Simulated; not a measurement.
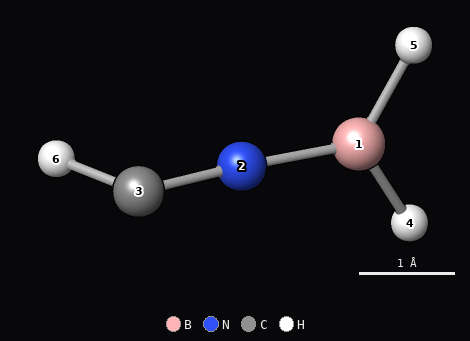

**Figure 1.** The structure (ball-and-stick view, seen at a tilt; atoms are numbered from 1 in the order of the input). Bond lengths as drawn: B–H 1.22 Å, B–N 1.36 Å, C–H 1.13 Å and C–N 1.25 Å.

## CH$_{3}$BN (charge −1): single-point calculation

The run: single-point calculation of CH$_{3}$BN, charge −1. Method and program: RKS PBE0-D4/def2-TZVPPD.

The geometry comes from this level: PBE0-D4/def2-TZVPD.

## The input
```yaml
crystal:
  periodic: [false, false, false]
  atoms:
    - {symbol: B, position_ang: [-0.743899, 0.222997, -0.597597]}
    - {symbol: N, position_ang: [0.386674, -0.092212, 0.082489]}
    - {symbol: C, position_ang: [1.486757, -0.384371, 0.604868]}
    - {symbol: H, position_ang: [-1.473072, -0.656837, -1.011911]}
    - {symbol: H, position_ang: [-1.031165, 1.386762, -0.799105]}
    - {symbol: H, position_ang: [1.374705, -0.476339, 1.721254]}
basis:
  gaussian: {orbitals: "def2-TZVPPD.json"}
total_charge: -1
hamiltonian: {xc: pbe0, dispersion: d4}
output: {orbitals: {seedname: orbitals}}
```

Run on 2 threads of Arm Neoverse V2, 23 GiB of memory available, shared host.

Run as:
```bash
dft run in.yaml --threads 2 --pin off --events-out ev --progress --plain --max-ram 4352MiB
```

## Output
```
Functional definition: PBE0
  name "PBE0"
  cite "Adamo & Barone, J. Chem. Phys. 110, 6158 (1999) doi:10.1063/1.478522"
  cite "Perdew, Burke & Ernzerhof, Phys. Rev. Lett. 77, 3865 (1996) doi:10.1103/PhysRevLett.77.3865"
  parent pbe
  parameter a = 0.25
  parameter kappa = 0.804
  parameter beta = 0.06672455060314922
  exchange = (1 - a)*pbe_x(kappa = kappa, mu = beta*pi^2/3) + a*exact_x
  correlation = pbe_c(beta = beta)
695 factors; their error is unknown
mean field evaluation 1: about -3247.2732 eV, gradient 1.8e1 eV
mean field evaluation 2: about -3247.6688 eV, gradient 1.4e1 eV
mean field evaluation 4: about -3248.2781 eV, gradient 1.9e0 eV
mean field evaluation 8: about -3248.2900 eV, gradient 5.4e-2 eV
mean field -3248.28999328 eV, -119.3724554832 hartree, gradient 2.8e-5 eV, S^2 0.000000; 0 other end points of the search recorded, 0 dependent functions left out
reference -3248.29002735 eV, -119.3724567351 hartree; 11, 11 occupied and 151, 151 virtual orbitals, 695 factors
Total energy: -3248.36445495 eV, -119.3751918989 hartree
```

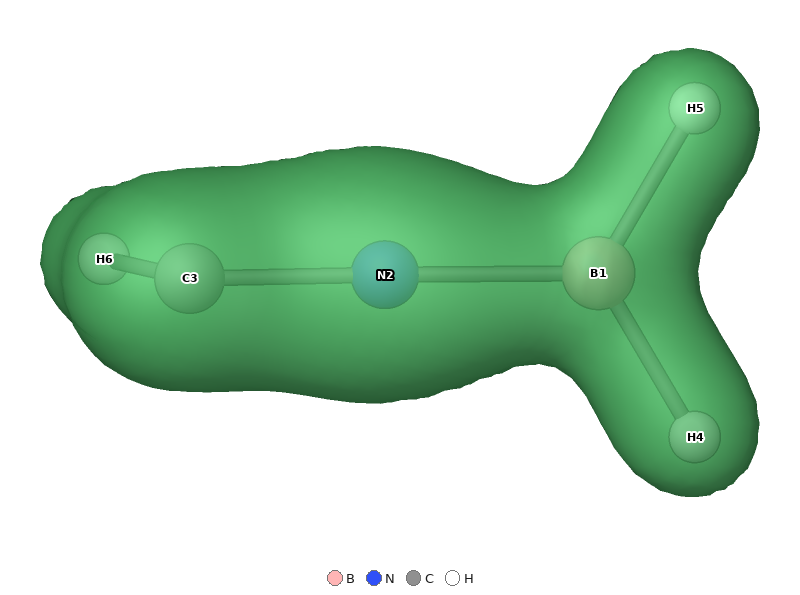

**Figure 2.** Isosurface of the electron density at 0.6 e/Å³ (green), seen face on. At this value the surface is in one piece. On the grid the lowest density along these lines, outside the cores, is 2.6 e/Å³ (C–N, 1.25 Å), 1.6 e/Å³ (B–N, 1.36 Å), 1.7 e/Å³ (C–H, 1.13 Å) and 1.1 e/Å³ (B–H, 1.22 Å).

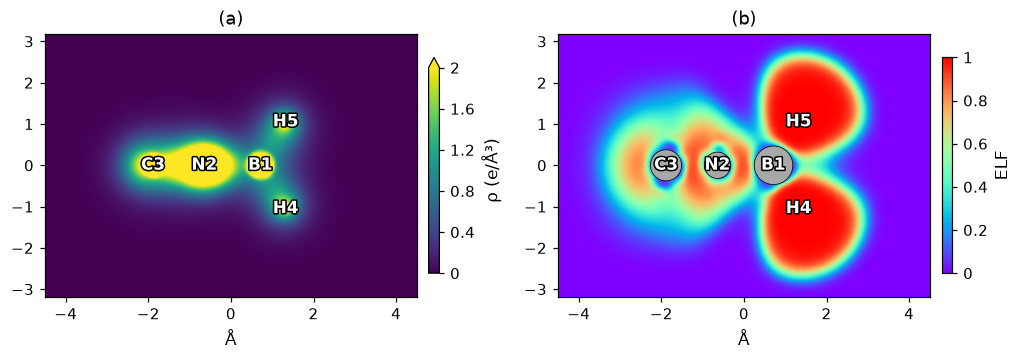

**Figure 3.** (a) electron density; (b) ELF on the plane of atoms N2, B1 and H4. Grey discs, where drawn, cover atomic cores. C–N (1.25 Å): ρ is about 2.9 e/Å³ halfway; the ELF peaks at about 0.90 between the atoms (a double or triple bond).

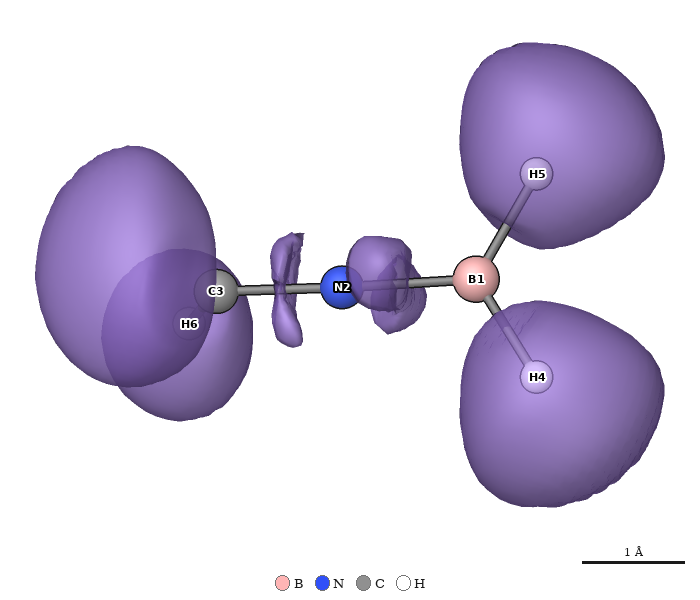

**Figure 4.** Isosurface of the ELF at 0.85 (purple), seen at a tilt. Only the valence region is drawn (cores and ρ < 0.01 e/Å³ removed). Values along the shortest contacts: C–N (1.25 Å): the ELF peaks at about 0.90 between the atoms (a multiple bond by its length, whose ELF region spreads away from the axis).

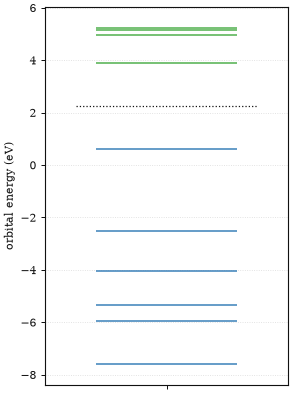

**Figure 5.** Orbital energies near the frontier; the dotted line parts filled from empty levels, and levels within 0.02 eV of each other stand side by side. Highest filled 0.62 eV, lowest empty 3.89 eV, 3.27 eV apart.

## Key numbers

| quantity | value |
| --- | --- |
| outcome | converged |
| total energy | −3248.3645 eV |
| mean-field energy | −3248.2900 eV |
| dispersion energy | −0.0744 eV |
| SCF solution under orbital rotations | stable |
| HOMO | 0.62 eV |
| LUMO | 3.89 eV |
| wall time | 1.2 s (CPU time 2.2 s) |
| peak memory | 0.22 GiB |

The highest filled orbital lies above zero: either the extra electron isn't bound at this level, or the self-interaction error of the functional lifts the level.
